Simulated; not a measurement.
# Bands by layer and vacuum level of the (311) face of fcc Sr (9-atom slab)

Aim: the bands that angle-resolved photoemission would see on the (311) face of fcc Sr (9-atom slab), and the vacuum level.

Program: an electronic-structure code. Level of theory: DFT, PBE, plane-wave PAW, default files, scalar-relativistic. Results are calculated unless marked as measured.

## 1. Starting point

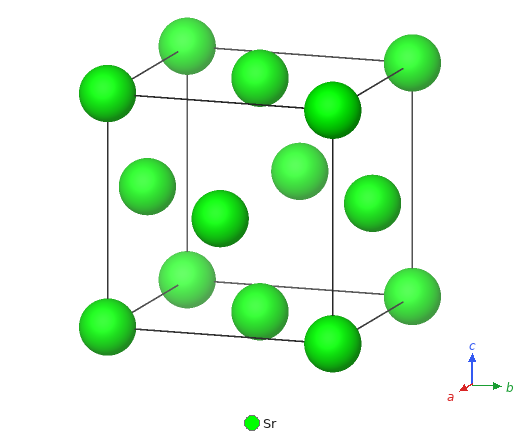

The starting structure, seen slightly off an axis (strontium green). This picture shows the conventional cell, with its axes. Some periodic images of atoms are drawn too.

## 2. The crystal that the slab is cut from

The crystal itself, as given and without relaxation, is the reference for what the surface changes.

input.yaml reads:

```yaml
crystal:
  lattice:
    - [0.0, 3.04235, 3.04235]
    - [3.04235, 0.0, 3.04235]
    - [3.04235, 3.04235, 0.0]
  atoms:
    - { symbol: Sr, position: [0.0, 0.0, 0.0] }
kpoints:
  mp_grid: { grid: [12, 12, 12] }
scf:
  occupations: { method: fermi_dirac, width: 0.05 }
  n_extra_bands: 12
hamiltonian:
  xc: pbe
  pseudopotentials: { kind: paw }
output:
  forces: true
  stress: true
  efg: { contact_densities: true }
  dos:
    projected: true
    de: 0.05
    e_range: [-30, 12]
    nscf_kmesh: { grid: [16, 16, 16] }
```

Launch:

```console
> dft run input.yaml --threads 4 --pin off --max-ram 12288MiB --backend cpu --events-out ev --progress --plain --runs-dir out
```

Numbers of over 12 decimals in the logs are rounded to 6 here.

The program printed:

```text
scf.n_extra_bands = 12 over 5 filled bands (N_el = 10.0): the run solves 17 bands
Sr: output.efg is read without spin–orbit coupling, which moves field gradients at and beside such atoms by some per cent and up to a factor of two; PAW files take it under magnetization.noncollinear and magnetization.spin_orbit
Engine: dft, aarch64-unknown-linux-gnu
Pseudopotentials: kind: paw
Pseudopotential: Sr, paw, valence charge 10, recommended cutoff 420 eV (normal), Sr.paw
Functional definition: PBE
  parameter kappa = 0.804
  parameter beta = 0.066725
  exchange = pbe_x(kappa = kappa, mu = beta*pi^2/3)
  correlation = pbe_c(beta = beta)
Crystal: 1 atoms, lattice volume = 56.319 Å³
Basis set: ecut = 420 eV, 1067 PW (Γ), exchange–correlation on 60×60×60 points (8 copies of the dense FFT grid, shifted against one another)
Bands: 17, of which v1, the nominal top of the filled ones, is band 5 counted from 1 (4 counted from 0)
Symmetry: 48 space group operations
Space group: Fm-3m (ITA 225), of the structure as read, at distance tolerance 3.8e-5 Å
k-points: 72 of 1728
Non-local potential: Sr, projectors of the file, l = 0: 3, l = 1: 2, l = 2: 2
PAW form: soft (Blöchl's): semilocal exchange-correlation on the pseudo side does not see the compensation charge
PAW one-centre angular grid: Sr, 110 points (default); XC on 64 Gauss nodes
Initial density: superposition of atomic densities (neutral atoms: chi_scale 0, normalization atom), corrected by the library's trained network
Initial wavefunctions: pseudopotential atomic-orbital guess
Functional: x = pbe(κ = 0.804, μ = 0.219515), c = pbe(β = 0.066725)
SCF iter   1: F=—  HF=-3544.223804 eV  |F-HF|=—  |Δ(HF+E_count)|=         —  Δρ=9.03e-4  dr2=7.43e-4  ethr=1.77e-3  ⟨swp⟩=7.3  Hψ=8809  notcnv=0  defer=156
preconditioner: auto → none  [metal: Δε(μ)=0.017 eV  Ē_g=8.130 eV  σ=0.050 eV  W_gap=0.09  n_scr=8 (ndim 8)  ℏωp=7.0 eV  f_vac=0.000  D(μ)=1.58/eV (n_scr^D=14)  sad-step TF]
SCF iter   2: F=—  HF=-3544.224428 eV  |F-HF|=—  |Δ(HF+E_count)|=   6.24e-4  Δρ=5.26e-4  dr2=3.04e-4  ethr=7.43e-6  ⟨swp⟩=2.5  Hψ=2188  notcnv=0  defer=218
SCF iter   3: F=—  HF=-3544.224480 eV  |F-HF|=—  |Δ(HF+E_count)|=   5.20e-5  Δρ=2.41e-4  dr2=5.84e-5  ethr=3.04e-6  ⟨swp⟩=1.0  Hψ=908  notcnv=0  defer=218
SCF iter   4: F=—  HF=-3544.224457 eV  |F-HF|=—  |Δ(HF+E_count)|=   2.34e-5  Δρ=1.15e-4  dr2=8.91e-6  ethr=5.84e-7  ⟨swp⟩=2.0  Hψ=1207  notcnv=0  defer=218
SCF iter   5: F=—  HF=-3544.224454 eV  |F-HF|=—  |Δ(HF+E_count)|=   3.01e-6  Δρ=2.20e-5  dr2=3.29e-7  ethr=8.91e-8  ⟨swp⟩=2.7  Hψ=1263  notcnv=0  defer=218
SCF iter   6: F=-3544.224454 eV  HF=-3544.224454 eV  |F-HF|=2.50e-8  |Δ(HF+E_count)|=   1.45e-7  Δρ=7.25e-6  dr2=3.44e-8  ethr=1.00e-9  ⟨swp⟩=10.9  Hψ=7049  notcnv=0
SCF 1 converged in 6 iterations: F = -3544.224454 eV  dr2 = 3.44e-8
  greatest PAW one-centre occupation: 0.988 electrons in one spin orbital (limit 2), on the Sr atom at site 0 (counted from 0), in its partial waves of l = 0
NSCF: frozen V_eff on 145 k-points
SCF converged after 6 iterations
Free energy (F): -3544.224454 eV
Harris-Foulkes:  -3544.224454 eV  (|F-HF|=2.50e-8)
Internal energy: -3544.212057 eV  (E = F + TS)
E sigma→0 (E₀):  -3544.218255 eV
Entropy (-TS):   -0.012397 eV (-12.397 meV/atom)
Fermi energy:    4.900601 eV
--- Per-component energies (eV) ---
  E_band       = -138.259063
  E_kinetic    = 241.230201
  E_local      = -777.351445  (includes V_loc(G=0)·N_el)
  E_nonlocal   = 202.835907
  E_hartree    = 197.432507
  E_xc         = -171.135458
  E_vxc        = -159.123313  (∫ρ·V_xc dr)
  E_paw        = -2694.712317  (= ΣΔE_a)
  E_vpaw       = -40.710868  (= ΣTr[D̂ρ^β])
  E_aug_tail   = -0.000001  (compensation charges beyond the density's cutoff)
  E_ewald      = -542.511450
  E_smearing   = -0.012397  (= −TS)
  E_closure    = 0.000000  (closes the sum)
  Σ components = -3544.224454   (vs F -3544.224454, Δ=0.00e0)
--- Forces (eV/Å), atoms counted from 1 ---
  atom   1  Sr    -0.00000000    -0.00000000     0.00000000
  max |Σ_I F_I| component: 5.55e-32 eV/Å
--- Stress (GPa, compression-positive) ---
       -0.302596       0.000000      -0.000000
       -0.000000      -0.302596      -0.000000
       -0.000000      -0.000000      -0.302596
  P = ⅓ Tr σ = -0.3026 GPa (-3.026 kbar)
--- PAW observables at the nuclei: V_zz in 10²¹ V/m², potentials from the cell's mean, atoms counted from 1 ---
  atom   1  Sr V_zz =    +0.000000   η = 0.0000   by run symmetry: forbidden
            electrostatic potential = -5503.309848 V   contact ρ = 401087.283669 e/Å³
--- Band table (eV; the first three rows and the last of 72) ---
  k-point 0: bands = [... 1 lower, -13.6210, -13.6210, -13.6210, 1.2992, 7.2329, 7.2329, 7.2329, 8.6634, ... 8 higher]
  k-point 1: bands = [... 1 lower, -13.6334, -13.6227, -13.6227, 1.4085, 7.0601, 7.2842, 7.2842, 8.5939, ... 8 higher]
  k-point 2: bands = [... 1 lower, -13.6669, -13.6272, -13.6272, 1.7263, 6.6494, 7.3838, 7.3838, 8.4946, ... 8 higher]
  k-point 71: bands = [... 1 lower, -13.7389, -13.7389, -13.6885, 4.9906, 5.5276, 5.5276, 7.0954, 9.9762, ... 8 higher]
```

The job ended after 2.4 s (4 threads of Arm Neoverse V1, shared host; peak memory 0.35 GiB; 7.9 s of CPU time).

Numbers from this step:

| Property | Result |
| --- | --- |
| free energy | -3544.2245 eV |
| energy at zero smearing | -3544.2183 eV |
| smearing term TS | 0.01240 eV |
| Fermi energy | 4.901 eV |
| symmetry operations | 48 |
| pressure | -0.3026 GPa |
| zero of energy | Fermi level |
| share of occupied states in no projected shell | 0.0521 of the occupied states in the window |
| DOS at the Fermi level | 1.048 states/eV/cell |

The DOS has structure finer than the step of the table below, so its rows give means over 2.5 eV, whole bins alone (the curve runs from -20.2 to 11.3 eV). Peaks (eV: height): total -18.57: 40.4; Sr 4d* 0.42: 3.03, 2.73: 3.19, 4.12: 3.21, 4.83: 3.94; Sr 5s -1.07: 0.782, 0.33: 0.185, 4.12: 0.226, 5.33: 0.232; Sr 5p -1.57: 0.00673; Sr 4p -18.57: 40.4.

* holds the states left over by the projection beside any projected weight of its own. DOS against E, zero at the Fermi level; means over each step; values in states/eV/cell:

| E (eV) | total | Sr 4d* | Sr 5s | Sr 5p | Sr 4p |
| --- | --- | --- | --- | --- | --- |
| -17.5 | 2.30 | 0 | 0.00554 | 0 | 2.30 |
| -15.0 | 0 | 0 | 0 | 0 | 0 |
| -12.5 | 0 | 0 | 0 | 0 | 0 |
| -10.0 | 0 | 0 | 0 | 0 | 0 |
| -7.5 | 0 | 0 | 0 | 0 | 0 |
| -5.0 | 0 | 0 | 0 | 0 | 0 |
| -2.5 | 0.337 | 0.0122 | 0.321 | 0.00390 | 0 |
| 0.0 | 1.51 | 1.18 | 0.330 | 0.00197 | 0 |
| 2.5 | 1.60 | 1.57 | 0.0268 | 7.4e-5 | 0 |
| 5.0 | 2.02 | 1.92 | 0.0990 | 2.8e-4 | 0 |
| 7.5 | 1.62 | 1.61 | 0.0116 | 4.6e-5 | 0 |
| 10.0 | 1.21 | 1.20 | 5.9e-4 | 1.2e-5 | 0 |

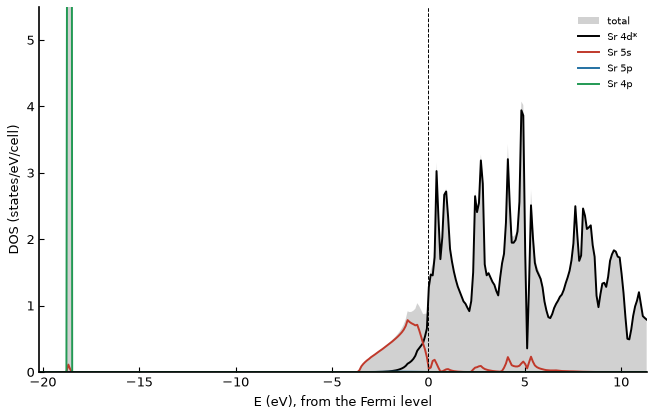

DOS, plotted against E. The peaks of deep states run off the scale.

The spectra weight each projected shell by its atomic cross section (Dirac–Hartree–Slater) and angular factor, for unpolarised light with the analyser at 54.7° from the beam. Broadening, on top of any smearing of the DOS itself: a Gaussian of 0.1 eV and a Lorentzian of 0.2 eV plus 0 times the binding energy (full widths), Fermi edge at 20 K. Curves are cut 10 eV under the photon energy, above any shell that the free atom's threshold puts out of reach, or at the lower edge of the window: 11.2 eV at 21.2 eV, 20.2 eV at 100 eV, 20.2 eV at 1486.7 eV, 20.2 eV at 2150 eV and 20.2 eV at 8047.8 eV. Dipole terms alone, which is rough above 3 keV; no background, satellites or final-state effects.

Share of each shell in the spectrum's area (%), by photon energy:

```csv
shell,21.2 eV,100 eV,1486.7 eV,2150 eV,8047.8 eV
Sr 5s,4.3,4.8,2.3,2.6,5.5
Sr 4p,0.0,92.6,96.8,96.8,94.3
Sr 4d*,95.6,2.6,0.9,0.6,0.2
```

Cross sections used, in Mb an electron:

```
 shell  21.2 eV  100 eV  1486.7 eV  2150 eV  8047.8 eV
 Sr 5s    0.031   0.011     1.6e-4   8.0e-5     5.2e-6
 Sr 4p        -   0.056     0.0018   7.7e-4     2.3e-5
Sr 4d*      2.5   0.023     2.4e-4   7.3e-5     5.6e-7
```

At the Fermi level the DOS is 1.05 states/eV a cell.

## 3. Relaxation

System of this step: Sr. The cell holds 9 atoms: 9 Sr. Cell: a = 4.303 Å, b = 9.621 Å, c = 27.677 Å, α = 90.0°, β = 90.0°, γ = 132.1°. It derives from Sr. How the cell was made: stoichiometric; both faces alike. Regions: L1, 1 atom (1 Sr); L2, 1 atom (1 Sr); L3, 1 atom (1 Sr); mid, 1 atom (1 Sr); rest, 5 atoms (5 Sr). Vacuum lies along c.

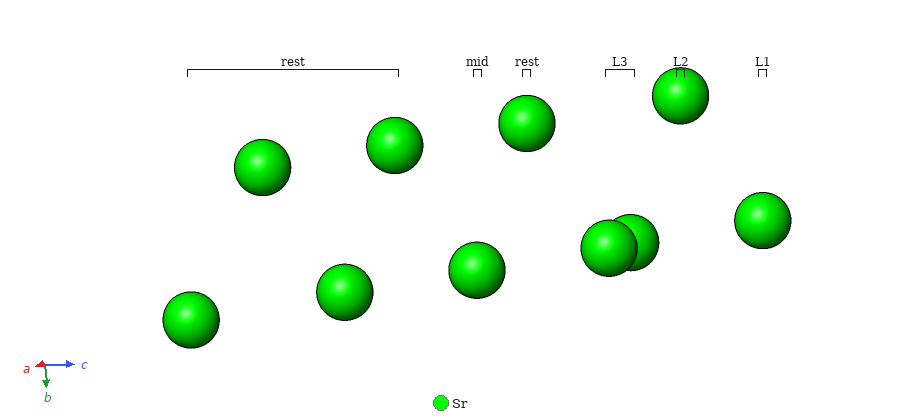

The cell of this step (strontium green). Some periodic images of atoms are drawn too.

The cut or typed positions aren't at rest, and spectra shift with geometry, so the relaxation comes first. 3 atoms are held to stand for the bulk.

input.yaml reads:

```yaml
crystal:
  lattice:
    - [4.3025326315, 0.0, 0.0]
    - [-6.4537989472, 7.1349431934, 0.0]
    - [0.0, 0.0, 27.6768486268]
  atoms:
    - { symbol: Sr, position: [0.363636364, 0.575757576, 0.765146672] }
    - { symbol: Sr, position: [0.181818182, 0.121212121, 0.698860004] }
    - { symbol: Sr, position: [0.0, 0.666666667, 0.632573336] }
    - { symbol: Sr, position: [0.818181818, 0.212121212, 0.566286668] }
    - { symbol: Sr, position: [0.636363636, 0.757575758, 0.5] }
    - { symbol: Sr, position: [0.454545455, 0.303030303, 0.433713332] }
    - { symbol: Sr, position: [0.272727273, 0.848484848, 0.367426664] }
    - { symbol: Sr, position: [0.090909091, 0.393939394, 0.301139996] }
    - { symbol: Sr, position: [0.909090909, 0.939393939, 0.234853328] }
kpoints:
  mp_grid: { grid: [10, 10, 1] }
scf:
  occupations: { method: fermi_dirac, width: 0.05 }
  n_extra_bands: 9
hamiltonian:
  xc: pbe
  pseudopotentials: { kind: paw }
output:
  forces: true
  write_potential: true
  volumetric_format: []
relax:
  f_tol: 0.03
  max_steps: 45
  constraints: [{ sites: [3, 4, 5] }]
```

The program printed:

```text
[...]
Crystal: 9 atoms, lattice volume = 849.633 Å³
Basis set: ecut = 420 eV, 16629 PW (Γ), exchange–correlation on 60×144×384 points (8 copies of the dense FFT grid, shifted against one another)
Bands: 54, of which v1, the nominal top of the filled ones, is band 45 counted from 1 (44 counted from 0)
Symmetry: 4 space group operations
[...]
k-points: 31 of 100
[...]
SCF iter   1: F=—  HF=-31896.655501 eV  |F-HF|=—  |Δ(HF+E_count)|=         —  Δρ=3.12e-3  dr2=5.66e0  ethr=1.77e-3  ⟨swp⟩=16.0  Hψ=10188  notcnv=0
[...]
SCF iter   6: F=-31896.495924 eV  HF=-31896.495927 eV  |F-HF|=3.76e-6  |Δ(HF+E_count)|=   3.81e-6  Δρ=1.44e-5  dr2=6.89e-6  ethr=2.50e-8  ⟨swp⟩=17.2  Hψ=19441  notcnv=0
SCF 1 converged in 6 iterations: F = -31896.495924 eV  dr2 = 6.89e-6
[...]
relax step   1: F+E_penalty+E_count = -31896.49592373 eV  Δ(F+E_penalty+E_count) = +0.000e0 eV  max|allowed force component| = 1.190e-1 eV/Å  Δτ_max = 0.0000 Å  (6 SCF iters, dr2 threshold 2.25e-5 eV, accepted)
[...]
iter 1 solved again at ethr=5.87e-5 eV; its pass at ethr=3.10e-3 eV (dr2=5.29e-2 eV) is discarded
[...]
SCF iter   6: F=-31896.510642 eV  HF=-31896.510642 eV  |F-HF|=2.59e-8  |Δ(HF+E_count)|=   2.56e-7  Δρ=1.75e-6  dr2=8.85e-8  ethr=1.11e-10  ⟨swp⟩=12.8  Hψ=16647  notcnv=0
SCF 2 converged in 6 iterations: F = -31896.510642 eV  dr2 = 8.85e-8
relax step   2: F+E_penalty+E_count = -31896.51064218 eV  Δ(F+E_penalty+E_count) = -1.472e-2 eV  max|allowed force component| = 8.238e-2 eV/Å  Δτ_max = 0.0668 Å  (6 SCF iters, accepted)
SCF iter   1: F=—  HF=-31896.523338 eV  |F-HF|=—  |Δ(HF+E_count)|=         —  Δρ=1.09e-3  dr2=1.34e-1  ethr=1.45e-3  ⟨swp⟩=7.5  Hψ=4905  notcnv=0
[...]
SCF iter   8: F=-31896.521688 eV  HF=-31896.521688 eV  |F-HF|=2.25e-8  |Δ(HF+E_count)|=   8.03e-8  Δρ=1.37e-6  dr2=3.78e-8  ethr=1.11e-10  ⟨swp⟩=13.6  Hψ=14744  notcnv=0
SCF 3 converged in 8 iterations: F = -31896.521688 eV  dr2 = 3.78e-8
relax step   3: F+E_penalty+E_count = -31896.52168775 eV  Δ(F+E_penalty+E_count) = -1.105e-2 eV  max|allowed force component| = 1.584e-2 eV/Å  Δτ_max = 0.1461 Å  (8 SCF iters, accepted)
NSCF: frozen V_eff on 31 k-points
the band table was solved once a step of the walk had ended and its energy, with any forces and stress, was formed, with the checks that follow a solve (9337 applications of the Hamiltonian). They found nothing against the state; the energy, forces and stress were not computed again (output.eigenvalues in the input reference)
WARN: The output density's exchange-correlation potential varies sharply where the density is thin. Do not read a vacuum level from v_tot or v_xc, or from such a field of the output density. On a cell that repeats whose density bears no net charge and no dipole along the vacuum's axis use v_es (v_loc + v_h of the components); under efield.dipole_correction with no amplitude use v_es + v_field, which holds any externa [...]
SCF converged after 8 iterations
Free energy (F): -31896.521688 eV
[...]
Internal energy: -31896.422334 eV  (E = F + TS)
E sigma→0 (E₀):  -31896.472011 eV
Entropy (-TS):   -0.099354 eV (-11.039 meV/atom)
Fermi energy:    2.017793 eV
[...]
--- Forces (eV/Å), atoms counted from 1 ---
  atom   1  Sr    -0.00000000    -0.00898425     0.01391727
  atom   2  Sr     0.00000000     0.00399027     0.00457194
  atom   3  Sr     0.00000000     0.00118883    -0.01583867
  atom   4  Sr     0.00000000     0.00739111    -0.05997136
  atom   5  Sr    -0.00000000     0.00000000     0.00000000
  atom   6  Sr    -0.00000000    -0.00739111     0.05997136
  atom   7  Sr    -0.00000000    -0.00118883     0.01583867
  atom   8  Sr    -0.00000000    -0.00399027    -0.00457194
  atom   9  Sr     0.00000000     0.00898425    -0.01391727
  max |Σ_I F_I| component: 8.67e-18 eV/Å
--- Band table (eV; the first three rows and the last of 31) ---
  k-point 0: bands = [... 41 lower, 1.0570, 1.3191, 1.7045, 1.7416, 1.9753, 2.0690, 2.1233, 2.2285, ... 5 higher]
  k-point 1: bands = [... 41 lower, 0.9733, 1.1823, 1.5251, 1.7600, 2.0181, 2.1089, 2.1909, 2.3045, ... 5 higher]
  k-point 2: bands = [... 41 lower, 0.7813, 1.0283, 1.2301, 1.5950, 2.1411, 2.1975, 2.2958, 2.3888, ... 5 higher]
  k-point 30: bands = [... 41 lower, 1.3460, 1.4480, 1.7174, 1.9936, 2.0810, 2.1883, 2.2492, 2.3537, ... 5 higher]
--- Relaxed structure (3 steps of the walk, 3 accepted, 0 SCFs on fresh bases) ---
  F+E_penalty+E_count = -31896.52168775 eV   max|allowed force component| = 1.584e-2 eV/Å
  atoms:
    - { symbol: Sr, position: [0.376416, 0.584278, 0.757772] }
    - { symbol: Sr, position: [0.182768, 0.121845, 0.695434] }
    - { symbol: Sr, position: [-0.00233397, 0.665111, 0.631323] }
    - { symbol: Sr, position: [0.818182, 0.212121, 0.566286668] }
    - { symbol: Sr, position: [0.636364, 0.757576, 0.500000] }
    - { symbol: Sr, position: [0.454545, 0.303030, 0.433713] }
    - { symbol: Sr, position: [0.275061, 0.850041, 0.368677] }
    - { symbol: Sr, position: [0.089960, 0.393306, 0.304566] }
    - { symbol: Sr, position: [0.896311, 0.930874, 0.242228] }
```

It took 74 s on 4 threads; peak memory 1.9 GiB.

Relaxation path:

```
step  energy less that of the first step (eV)  largest force component (eV/Å)
   1                                   0.0000                          0.1190
   2                                  -0.0147                          0.0824
   3                                  -0.0258                          0.0158
```

The run keeps the 4 symmetry operations that it works with, so distortions that break them were not tested.

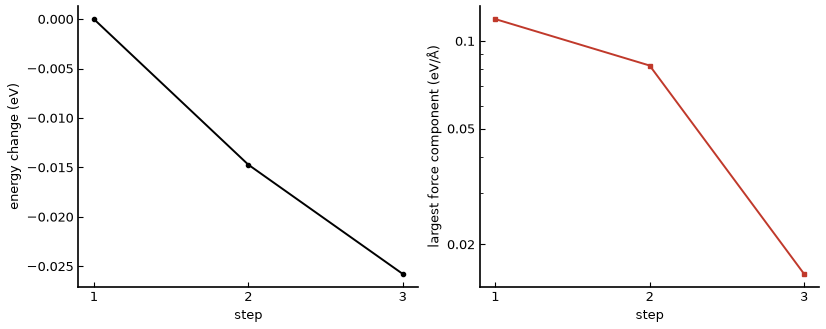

Energy and largest force along the relaxation.

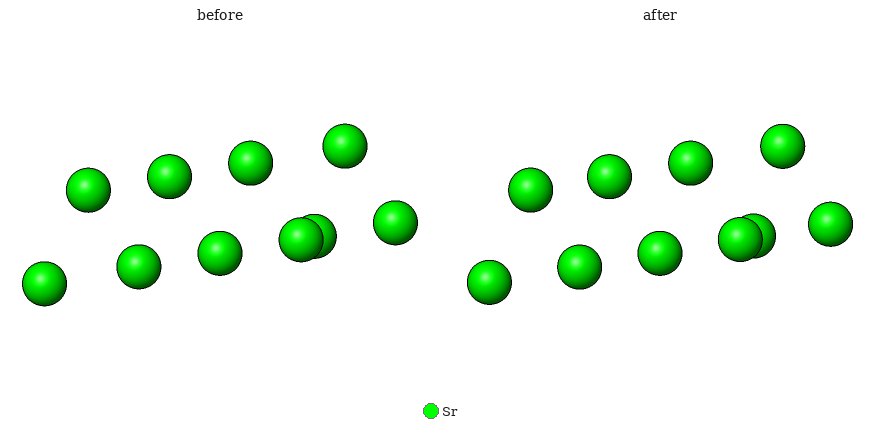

Before and after, at one scale.

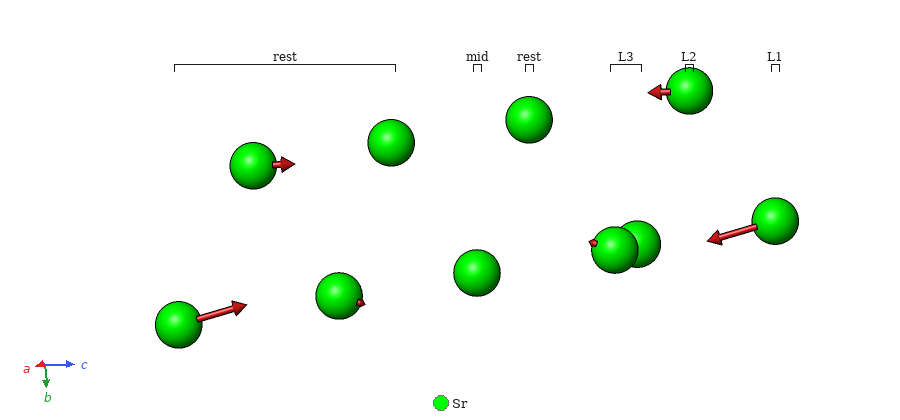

Displacements in the relaxation, exaggerated; the longest in the cell stands for 0.21 Å. Some periodic images of atoms are drawn too.

The atoms that moved most (Å):

```csv
atom,dx,dy,dz,length
Sr1,0.000,0.061,-0.204,0.213
Sr9,0.000,-0.061,0.204,0.213
Sr2,0.000,0.005,-0.095,0.095
Sr8,0.000,-0.005,0.095,0.095
Sr7,0.000,0.011,0.035,0.036
Sr3,0.000,-0.011,-0.035,0.036
```

This step gave:

* free energy: -31896.5217 eV
* energy at zero smearing: -31896.4720 eV
* smearing term TS: 0.09935 eV
* Fermi energy: 2.018 eV
* symmetry operations: 4
* work function, upper face: 2.477 eV
* work function, lower face: 2.477 eV

The relaxation ends 2.9 meV an atom lower, with a largest force component of 0.016 eV/Å on the free atoms.

(Part 1 of 3 ends here.)

[Logs are printed without paths, hosts, clocks, repeated set-up lines and the standing remarks that a program may print on its own settings, such as how far it seeks lower states.]

[Hosts, paths, dates, database ids (printed as entryN), source tags and the programs' standing remarks are cut or masked in the printed files.]

[Maps of the electrostatic potential energy from the program leave out the sawtooth potential of an applied field or a dipole correction, so their vacuum need not be flat; work functions include it.]
